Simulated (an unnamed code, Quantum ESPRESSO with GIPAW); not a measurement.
# SiO2: telling polymorphs apart by 29Si NMR

All values are calculated: GIPAW with PBEsol, plane-wave PAW files from pslibrary 1.0.0 recipes, without spin-orbit coupling (Quantum ESPRESSO with GIPAW, a patched development version). To turn shieldings into shifts, lines fitted to measured solids are used. 29Si: δ = (325.3 − σ), zero at TMS, fitted to 10 measured values, from Al2Si2O5(OH)4, BaSiO3, CaAl2Si2H4O10, Li2Si2O5, LiAlSi2O6, Na2Si2O5, SiO2 and SrLi2SiO4, with a scatter of 1.6 ppm r.m.s., with σ taken with the shape term of a sphere. Kinds of site that fitted badly were split off after the misses were seen, so the scatter is that of the points kept. Spans are on the shift scale, from tensors without the shape term.

Some cells are computed entries of the Materials Project and may be hypothetical forms.

5 structures of SiO2 from crystal databases, some of which may be hypothetical or stable only far from ambient conditions:

```
form  space group  atoms in the primitive cell     its edges (Å)       geometry                                Si sites
   A         Imma                           12  7.03, 7.03, 7.03  atoms relaxed                      SiO4, Q4 (4 atoms)
   B        Im-3m                           18  7.74, 7.74, 7.74  atoms relaxed                      SiO4, Q4 (6 atoms)
   C         Pmma                           18  5.24, 7.44, 8.12  atoms relaxed  SiO4, Q4 (4 atoms); SiO4, Q4 (2 atoms)
   D        I-4m2                           15  7.91, 7.91, 7.91  atoms relaxed   SiO4, Q4 (1 atom); SiO4, Q4 (4 atoms)
   E         Pnnm                           24  4.96, 8.74, 8.68  atoms relaxed                      SiO4, Q4 (8 atoms)
```

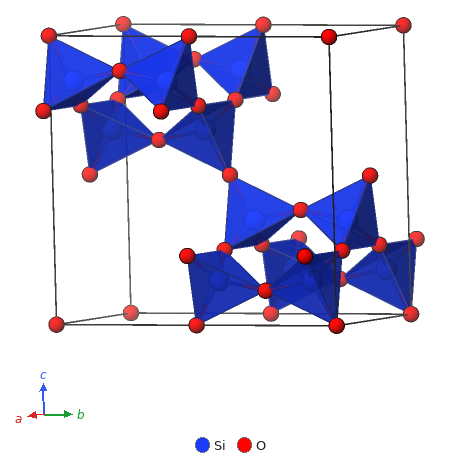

Form A (silicon blue, oxygen red). Bonds to atoms that aren't drawn are left out. Some periodic images of atoms are drawn too.

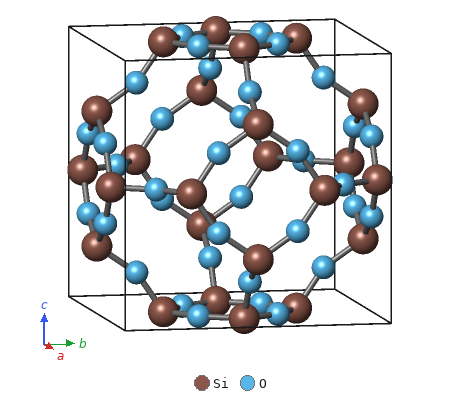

Form B (silicon brown, oxygen blue). Some periodic images of atoms are drawn too.

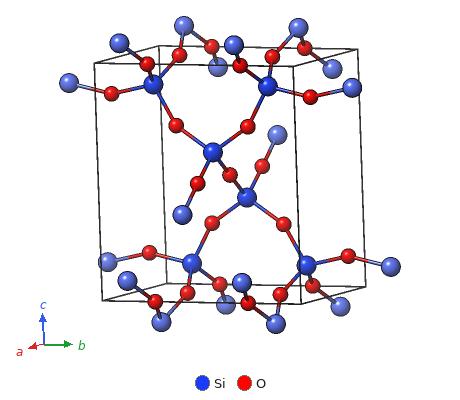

Form C (silicon blue, oxygen red). Some periodic images of atoms are drawn too.

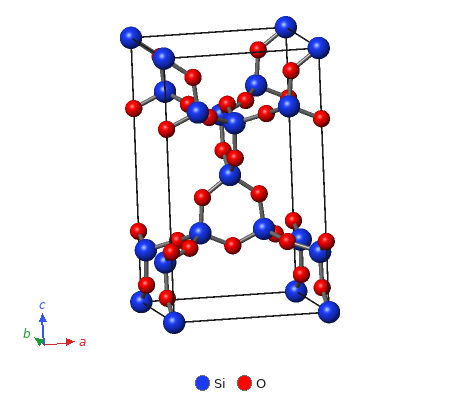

Form D (silicon blue, oxygen red). Some periodic images of atoms are drawn too.

One of them gives these 29Si lines:

```
δ_iso (ppm)  relative area  span (ppm)
     -120.0              2        14.2
     -127.3              1         9.2
```

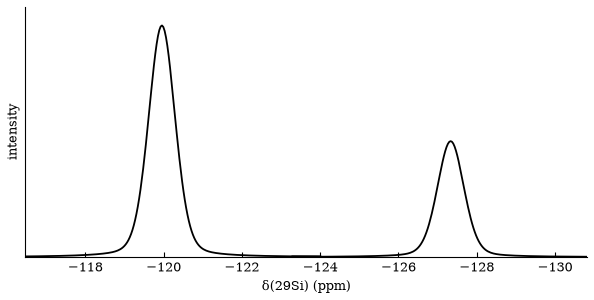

Simulated spectrum: 29Si MAS at 10 kHz, 14.1 T (119.4 MHz), lines broadened by 0.8 ppm; rigid lattice, with dipolar and J couplings left out. Lines over 1.5 % of the strongest (ppm: area): -120.0: 1.00, -127.3: 0.50.

Q: Which of the structures gives this set of lines?

Form C (Pmma). The calculated lines of all forms:

```csv
form,δ_iso (ppm),relative area,span (ppm)
A,-123.1,1,16.0
B,-124.7,1,3.2
C,-120.0,2,14.2
C,-127.3,1,9.2
D,-97.9,1,8.9
D,-108.3,4,13.0
E,-112.9,1,10.2
```

What tells it apart: from A, the number of sites (2 against 1); from B, the number of sites (2 against 1); from D, the ratio of areas; from E, the number of sites (2 against 1).

Measured cost of this study's runs, whether or not they are used above (PBEsol, SiO2), on shared hosts:

| program | run | atoms | k-mesh | cutoff | hardware | runs | wall time |
| --- | --- | --- | --- | --- | --- | --- | --- |
| unnamed code | SCF and fields at the nuclei | 12 to 24 | 4×2×2 to 4×4×4 | 420 eV | 4 threads of Arm Neoverse V1 | 4 | 2.9 to 9 s each |
| unnamed code | SCF and fields at the nuclei | 18 | 3×3×3 | 420 eV | 4 threads of Arm Neoverse V2 | 1 | 1.7 s |

Each time is that of one step. Some steps read the files of earlier runs, which need not all be listed here.

[Logs are printed without paths, hosts, clocks, repeated set-up lines and the standing remarks that a program may print on its own settings, such as how far it seeks lower states.]

[Hosts, paths, dates, database ids (printed as entryN), source tags and the programs' standing remarks are cut or masked in the printed files.]

[This study's Quantum ESPRESSO runs used a patched development version (8.0dev).]
